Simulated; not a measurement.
# Single-point calculation, with input and output: C$_{10}$H (part 1 of 2)

C$_{10}$H (slab, 22 atoms in the cell), computed with DFT PBE, scalar-relativistic, plane waves, PAW, PAW set soft_1, no spin polarisation.

The structure derives from a Materials Project entry. Figures and captions count atoms from 1; the log counts them from 0 in places.

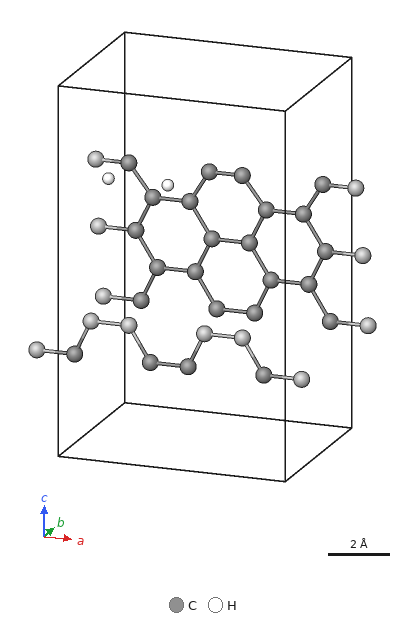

Fig. 1: The input geometry (ball-and-stick view of the cell of the calculation, with the vacuum cut short, seen slightly off an axis; neighbours outside the cell are drawn fainter).

**Input**
```yaml
crystal:
  lattice:
    - [8.543671541, 0.0, 0.0]
    - [-2.1359178852, 8.6110540228, 0.0]
    - [0.0, 0.0, 22.7788015587]
  atoms:
    - { symbol: C, position: [0.0782061927, 0.9794914374, 0.1756018634] }
    - { symbol: C, position: [0.5782061927, 0.9794914374, 0.1756018634] }
    - { symbol: C, position: [0.411539526, 0.9794914374, 0.1756018634] }
    - { symbol: C, position: [0.911539526, 0.9794914374, 0.1756018634] }
    - { symbol: C, position: [0.323079052, 0.9589828748, 0.2291807119] }
    - { symbol: C, position: [0.823079052, 0.9589828748, 0.2291807119] }
    - { symbol: C, position: [0.1564123854, 0.9589828748, 0.2291807119] }
    - { symbol: C, position: [0.6564123854, 0.9589828748, 0.2291807119] }
    - { symbol: C, position: [0.0669021191, 0.9383827998, 0.2826780623] }
    - { symbol: C, position: [0.5669021191, 0.9383827998, 0.2826780623] }
    - { symbol: C, position: [0.4022889535, 0.9383826011, 0.2826780666] }
    - { symbol: C, position: [0.9022889535, 0.9383826011, 0.2826780666] }
    - { symbol: C, position: [0.3111130358, 0.917668626, 0.3364248459] }
    - { symbol: C, position: [0.8111130358, 0.917668626, 0.3364248459] }
    - { symbol: C, position: [0.1477209834, 0.9176686383, 0.3364247639] }
    - { symbol: C, position: [0.6477209834, 0.9176686383, 0.3364247639] }
    - { symbol: C, position: [0.0473696299, 0.8987954532, 0.3853929922] }
    - { symbol: C, position: [0.5473696299, 0.8987954532, 0.3853929922] }
    - { symbol: C, position: [0.4020260968, 0.8987947219, 0.3853934781] }
    - { symbol: C, position: [0.9020260968, 0.8987947219, 0.3853934781] }
    - { symbol: H, position: [0.1530087068, 0.232128299, 0.4191963509] }
    - { symbol: H, position: [0.4146058421, 0.232128299, 0.4191963509] }
basis:
  ecutwfc: 420
kpoints:
  mp_grid: { grid: [4, 3, 1] }
hamiltonian:
  xc: pbe
  pseudopotentials: { kind: paw, paw: { folder: soft_1 } }
scf:
  occupations: { method: gaussian, width: 0.1 }
output:
  forces: true
  eigenvalues: true
  write_density: true
  write_potential: true
  elf: true
  volumetric_format: npy
efield:
  axis: 3
  dipole_correction: true
  ramp_width: 0.04
```

Hardware: 2 threads of Arm Neoverse N1, 98 GiB of memory available, shared host.

Launched with:
```bash
dft run input.yaml --threads 2 --pin off --max-ram 6144MiB --backend cpu --events-out ev --progress --plain --runs-dir out
```

**Log**
```
Engine: dft, aarch64-unknown-linux-gnu
Pseudopotentials: kind: paw
Pseudopotential: C, paw, valence charge 4, recommended cutoff 420 eV (normal), [file]
Pseudopotential: H, paw, valence charge 1, recommended cutoff 420 eV (normal), [file]
Functional definition: PBE
  parameter kappa = 0.804
  parameter beta = 0.06672455060314922
  exchange = pbe_x(kappa = kappa, mu = beta*pi^2/3)
  correlation = pbe_c(beta = beta)
Crystal: 22 atoms, lattice volume = 1675.837 Å³
Basis set: ecut = 420 eV, 32781 PW (Γ), exchange–correlation on 120×120×320 points (8 copies of the dense FFT grid, shifted against one another)
Bands: 63, of which v1, the nominal top of the filled ones, is band 41 counted from 1 (40 counted from 0)
Symmetry: 1 space group operations
Space group: P1 (ITA 1), of the structure as read, at distance tolerance 1.2e-4 Å
k-points: 7 of 12 (time reversal used)
Non-local potential: C, projectors of the file, l = 0: 2, l = 1: 2, l = 2: 1
Non-local potential: H, projectors of the file, l = 0: 2, l = 1: 1
PAW form: soft (Blöchl's): semilocal exchange-correlation on the pseudo side does not see the compensation charge
PAW one-centre angular grid: C, 110 points (default); XC on 64 Gauss nodes
PAW one-centre angular grid: H, 110 points (default); XC on 64 Gauss nodes
Initial wavefunctions: pseudopotential atomic-orbital guess
Functional: x = pbe(κ = 0.804, μ = 0.2195149727645171), c = pbe(β = 0.06672455060314922)
SCF iter   1: F=—  HF=-5040.003801 eV  |F-HF|=—  |Δ(HF+E_count)|=         —  Δρ=4.70e-2  dr2=6.27e1  ethr=3.10e-3  p=-0.000 e·Å  D=-2.91e-7 V/Å  ΔV_dip=0.00 eV  dr2_dipole=4.04e0  V_vac-E_F(+/−)=7.72/7.72 eV  ⟨swp⟩=13.1  Hψ=3010  notcnv=0  defer=34
efield: sawtooth ramp at fractional position 0.7774 (placed from the atoms, in the widest stretch of the axis that holds none; the zero of the levels goes with the place), width 0.0400; the density the first Hamiltonian is built on has a dipole p = -0.000 e·Å; the dipole correction subtracts the counter field D = -2.91e-7 V/Å, which shifts the + side's vacuum level by +0.00 eV against the − side's; the planar-averaged density in the ramp window peaks in size at 6.4e-7 e/Å³
preconditioner: auto → LDOS  [insulator: Δε(μ)=0.393 eV  Ē_g=11.951 eV  σ=0.100 eV  W_gap=0.58  n_scr=130 (ndim 8)  ℏωp=7.5 eV  f_vac=0.770  D(μ)=7.61/eV (n_scr^D=18)  ε∞_Penn≈1.4  β→1.0]
SCF iter   2: F=—  HF=-5042.070580 eV  |F-HF|=—  |Δ(HF+E_count)|=    2.07e0  Δρ=3.48e-2  dr2=5.96e1  ethr=3.10e-3  p=1.747 e·Å  D=1.89e-1 V/Å  ΔV_dip=-4.30 eV  dr2_dipole=8.00e0  V_vac-E_F(+/−)=2.47/6.77 eV  ⟨swp⟩=7.7  Hψ=1372  notcnv=0  defer=97
SCF iter   3: F=—  HF=-5026.644438 eV  |F-HF|=—  |Δ(HF+E_count)|=    1.54e1  Δρ=6.75e-3  dr2=1.12e0  ethr=3.10e-3  p=0.124 e·Å  D=1.34e-2 V/Å  ΔV_dip=-0.30 eV  dr2_dipole=9.26e-3  V_vac-E_F(+/−)=6.22/6.53 eV  ⟨swp⟩=3.7  Hψ=1068  notcnv=0  defer=98
SCF iter   4: F=—  HF=-5026.430351 eV  |F-HF|=—  |Δ(HF+E_count)|=   2.14e-1  Δρ=3.43e-3  dr2=2.57e-1  ethr=1.37e-3  p=0.161 e·Å  D=1.74e-2 V/Å  ΔV_dip=-0.40 eV  dr2_dipole=1.38e-3  V_vac-E_F(+/−)=5.92/6.32 eV  ⟨swp⟩=2.3  Hψ=623  notcnv=0  defer=98
SCF iter   5: F=—  HF=-5026.418688 eV  |F-HF|=—  |Δ(HF+E_count)|=   1.17e-2  Δρ=2.51e-3  dr2=2.17e-1  ethr=3.13e-4  p=0.155 e·Å  D=1.67e-2 V/Å  ΔV_dip=-0.38 eV  dr2_dipole=2.41e-3  V_vac-E_F(+/−)=5.83/6.21 eV  ⟨swp⟩=2.0  Hψ=788  notcnv=0  defer=98
SCF iter   6: F=—  HF=-5026.376335 eV  |F-HF|=—  |Δ(HF+E_count)|=   4.24e-2  Δρ=6.31e-4  dr2=1.24e-2  ethr=2.65e-4  p=0.184 e·Å  D=1.98e-2 V/Å  ΔV_dip=-0.45 eV  dr2_dipole=4.33e-4  V_vac-E_F(+/−)=5.73/6.18 eV  ⟨swp⟩=2.0  Hψ=558  notcnv=0  defer=98
SCF iter   7: F=—  HF=-5026.375196 eV  |F-HF|=—  |Δ(HF+E_count)|=   1.14e-3  Δρ=2.26e-4  dr2=1.27e-3  ethr=1.51e-5  p=0.192 e·Å  D=2.08e-2 V/Å  ΔV_dip=-0.47 eV  dr2_dipole=8.22e-5  V_vac-E_F(+/−)=5.70/6.18 eV  ⟨swp⟩=2.4  Hψ=641  notcnv=0  defer=98
SCF iter   8: F=—  HF=-5026.375433 eV  |F-HF|=—  |Δ(HF+E_count)|=   2.37e-4  Δρ=1.03e-4  dr2=2.62e-4  ethr=1.55e-6  p=0.196 e·Å  D=2.12e-2 V/Å  ΔV_dip=-0.48 eV  dr2_dipole=6.28e-6  V_vac-E_F(+/−)=5.69/6.18 eV  ⟨swp⟩=2.0  Hψ=538  notcnv=0  defer=98
SCF iter   9: F=—  HF=-5026.375466 eV  |F-HF|=—  |Δ(HF+E_count)|=   3.32e-5  Δρ=3.56e-5  dr2=2.42e-5  ethr=3.19e-7  p=0.197 e·Å  D=2.12e-2 V/Å  ΔV_dip=-0.48 eV  dr2_dipole=5.51e-7  V_vac-E_F(+/−)=5.69/6.17 eV  ⟨swp⟩=2.0  Hψ=501  notcnv=0  defer=98
SCF iter  10: F=—  HF=-5026.375404 eV  |F-HF|=—  |Δ(HF+E_count)|=   6.18e-5  Δρ=1.12e-5  dr2=2.53e-6  ethr=2.95e-8  p=0.197 e·Å  D=2.12e-2 V/Å  ΔV_dip=-0.48 eV  dr2_dipole=2.15e-8  V_vac-E_F(+/−)=5.69/6.17 eV  ⟨swp⟩=2.4  Hψ=612  notcnv=0  defer=98
SCF iter  11: F=—  HF=-5026.375407 eV  |F-HF|=—  |Δ(HF+E_count)|=   2.84e-6  Δρ=4.53e-6  dr2=3.94e-7  ethr=3.09e-9  p=0.196 e·Å  D=2.12e-2 V/Å  ΔV_dip=-0.48 eV  dr2_dipole=8.31e-11  V_vac-E_F(+/−)=5.69/6.17 eV  ⟨swp⟩=2.4  Hψ=574  notcnv=0  defer=98
SCF iter  12: F=—  HF=-5026.375408 eV  |F-HF|=—  |Δ(HF+E_count)|=   7.84e-7  Δρ=2.26e-6  dr2=1.05e-7  ethr=1.22e-10  p=0.196 e·Å  D=2.12e-2 V/Å  ΔV_dip=-0.48 eV  dr2_dipole=1.32e-11  V_vac-E_F(+/−)=5.69/6.17 eV  ⟨swp⟩=35.9  Hψ=5144  notcnv=0
SCF iter  13: F=-5026.375408 eV  HF=-5026.375408 eV  |F-HF|=8.45e-8  |Δ(HF+E_count)|=   1.79e-7  Δρ=8.67e-7  dr2=1.58e-8  ethr=1.22e-10  p=0.196 e·Å  D=2.12e-2 V/Å  ΔV_dip=-0.48 eV  dr2_dipole=2.53e-11  V_vac-E_F(+/−)=5.69/6.17 eV  ⟨swp⟩=13.9  Hψ=2882  notcnv=0
SCF 1 converged in 13 iterations: F = -5026.375408 eV  dr2 = 1.58e-8
  greatest PAW one-centre occupation: 0.685 electrons in one spin orbital (limit 2), on the C atom at site 16 (counted from 0), in its partial waves of l = 0
```

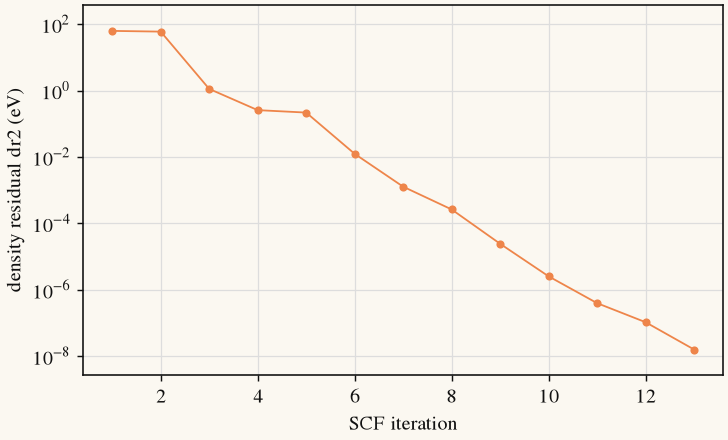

Fig. 2: Convergence of the self-consistent field: density residual dr2 against the SCF iteration. The residual falls at every step.

```
WARN: The output density's exchange-correlation potential varies sharply where the density is thin. Do not read a vacuum level from v_tot or v_xc, or from such a field of the output density. On a cell that repeats whose density bears no net charge and no dipole along the vacuum's axis use v_es (v_loc + v_h of the components); under efield.dipole_correction with no amplitude use v_es + v_field, which holds any external_charges[].barrier, or the levels of the report's work_function block, which leave it out; under a non-zero efield.amplitude the vacuum is tilted and has no level; on a cell that repeats and bears such a dipole with no correction it is tilted too, and efield.dipole_correction with no amplitude gives each side of its ramp a level where efield: is served; in a cell that repeats whose density bears a net charge (total_charge, or a fill off its count) it is curved and has none; of a slab under crystal.periodic whose density bears no net charge use v_es, which has a level on each side, short of where the two are joined; of another it falls or rises all the way out and has none; of a slab beside external_charges read slab_vacuum_level instead, which it has where they leave it neutral. The grid or the basis barely resolves most such structure, and the values can differ between equally converged runs; as a rule a tighter scf.convergence.dr2_threshold does not remove it. Where the density itself ripples (under the LDA too) a higher basis.ecutwfc lessens it. The files hold the spikes' plane waves up to the density's cutoff. Files: v_tot_of_output_density and the like, and their columns of v_z.tsv (output.write_potential); v_xc_of_output_density and the like, and their columns of v_comp_z.tsv (output.write_potential_components). Measured: with its Gaussian average of σ = 0.25 Å subtracted twice, the exchange-correlation potential is over 0.1 eV at 7255 of the grid points where the equally averaged density (valence and model cores) is under 1e-3 e/Å³, and 1.57 eV at the most among them, at an averaged density of 2.9e-5 e/Å³. The input density's (outcome.potential() and, of a run that writes arrays, v_tot and v_xc) is over 0.1 eV, so measured, at 7150 points of its own thin density, 1.58 eV at the most. See output.write_potential in the manual, Limitations
SCF converged after 13 iterations
Free energy (F): -5026.375408 eV
Harris-Foulkes:  -5026.375408 eV  (|F-HF|=8.45e-8)
Internal energy: -5026.368134 eV  (E = F + TS)
E sigma→0 (E₀):  -5026.371771 eV
Entropy (-TS):   -0.007275 eV (-0.331 meV/atom)
Fermi energy:    -4.537524 eV
Dipole field:    D = 0.021198 V/Å  (p = 0.196316 e·Å, saw-weighted, corrected)
Work function:   Φ+ = 5.6876 eV   Φ− = 6.1704 eV
Levels:          The Fermi level and band energies are counted from a zero that moves with the ramp; work functions are not
--- Per-component energies (eV) ---
  E_band       = -1005.625327
  E_kinetic    = 1750.971994
  E_local      = -26489.007546  (includes V_loc(G=0)·N_el)
  E_nonlocal   = 473.950936
  E_hartree    = 12281.128284
  E_xc         = -934.209771
  E_vxc        = -1148.795187  (∫ρ·V_xc dr)
  E_paw        = -2000.832893  (= ΣΔE_a)
  E_vpaw       = -155.484377  (= ΣTr[D̂ρ^β])
  E_aug_tail   = -0.000898  (compensation charges beyond the density's cutoff)
  E_efield     = 0.002081  (sawtooth field / dipole correction)
  E_vefield    = 0.486956  (∫n·V_field dr)
  E_ewald      = 9891.629679
  E_smearing   = -0.007275  (= −TS)
  E_closure    = 0.000000  (closes the sum)
  Σ components = -5026.375408   (vs F -5026.375408, Δ=0.00e0)
```

The PBE single point behind this (22 atoms in its input) took 2.3 min on 2 threads of Arm Neoverse N1. The machine was shared with other jobs. The program was a development build.
